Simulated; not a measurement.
## Run report: CH2BClSi, single-point calculation

The run: single-point calculation of CH2BClSi. Method and program: RHF-CCSD(T), frozen core/def2-TZVPP.

The geometry comes from this level: PBE0-D4/def2-TZVP.

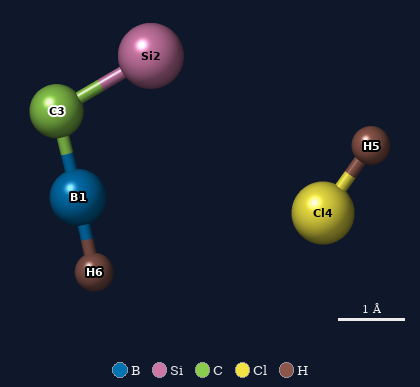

Fig. 1: The structure as given in the input (ball-and-stick view, seen on its broad side; atoms are numbered from 1 in the order of the input).

## Input file
```yaml
crystal:
  periodic: [false, false, false]
  atoms:
    - {symbol: B, position_ang: [-0.061473, 0.897942, 0.150169]}
    - {symbol: Si, position_ang: [-0.608871, -1.470673, 0.500093]}
    - {symbol: C, position_ang: [-1.030874, 0.143134, 0.749757]}
    - {symbol: Cl, position_ang: [2.445465, -1.482750, -1.365913]}
    - {symbol: H, position_ang: [2.304815, -2.752529, -1.288190]}
    - {symbol: H, position_ang: [0.754375, 1.579216, -0.354632]}
basis:
  gaussian: {orbitals: def2-TZVPP}
correlation: {method: ccsd_t}
```

Hardware: 2 threads of Intel Xeon @ 2.50GHz, 31 GiB of memory available, shared host.

Command:
```bash
dft run in.yaml --threads 2 --pin off --events-out ev --progress --plain --max-ram 4352MiB
```

## Log
```
Functional definition: HF
  name "HF"
  cite "Fock, Z. Phys. 61, 126 (1930) doi:10.1007/BF01340294"
  parent pbe
  exchange = exact_x
  correlation = 0
1036 factors; integrals over basis functions are off by at most 1.3e-3 eV
mean field evaluation 1: about -22093.1964 eV, gradient 4.0e1 eV
mean field evaluation 2: about -22093.4100 eV, gradient 4.0e1 eV
mean field evaluation 4: about -22097.9007 eV, gradient 4.1e0 eV
mean field evaluation 8: about -22097.9846 eV, gradient 2.6e-1 eV
mean field evaluation 16: about -22095.2361 eV, gradient 3.0e1 eV
mean field -22097.98507723 eV, -812.0859730358 hartree, gradient 9.7e-6 eV, S^2 0.000000; 0 other end points of the search recorded, 0 dependent functions left out
12 core orbitals not correlated: weight in the atoms' cores, before any rotation towards them, 1.000 or more for the frozen orbitals, at most 0.000 for the correlated occupied ones
reference -22097.98507723 eV, -812.0859730358 hartree; 10, 10 occupied and 152, 152 virtual orbitals, 1036 factors
second order -14.81891475 eV of doubles, -0.00000000 eV of singles
cycle   1  -15.27925153 eV  change   -4.6e-1 eV  update   1.0e-1
cycle   2  -15.74176425 eV  change   -4.6e-1 eV  update   3.4e-2
cycle   3  -15.85074747 eV  change   -1.1e-1 eV  update   1.7e-2
cycle   4  -15.84131362 eV  change    9.4e-3 eV  update   4.5e-3
cycle   5  -15.84116434 eV  change    1.5e-4 eV  update   2.2e-3
cycle   6  -15.84145317 eV  change   -2.9e-4 eV  update   7.9e-4
cycle   7  -15.84129122 eV  change    1.6e-4 eV  update   2.9e-4
cycle   8  -15.84140297 eV  change   -1.1e-4 eV  update   1.2e-4
cycle   9  -15.84139673 eV  change    6.2e-6 eV  update   4.1e-5
cycle  10  -15.84136652 eV  change    3.0e-5 eV  update   1.6e-5
cycle  11  -15.84137111 eV  change   -4.6e-6 eV  update   7.6e-6
```

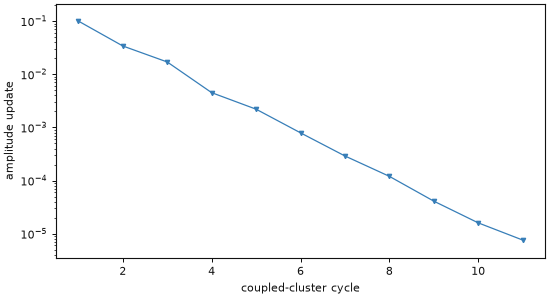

Fig. 2: Convergence of the coupled-cluster equations: amplitude update against the coupled-cluster cycle. The residual falls at every step.

```
perturbative correction -0.86794846 eV, -0.0318965176 hartree
Total energy: -22114.69439680 eV, -812.7000292040 hartree
```

## Summary

| quantity | value |
| --- | --- |
| outcome | converged |
| total energy | −22114.6944 eV |
| mean-field energy | −22097.9851 eV |
| CCSD correlation | −15.8414 eV |
| (T) correction | −0.8679 eV |
| T1 diagnostic | 0.015 |
| SCF solution under orbital rotations | stable |
| wall time | 35 s (CPU time 68 s) |
| peak memory | 1.4 GiB |
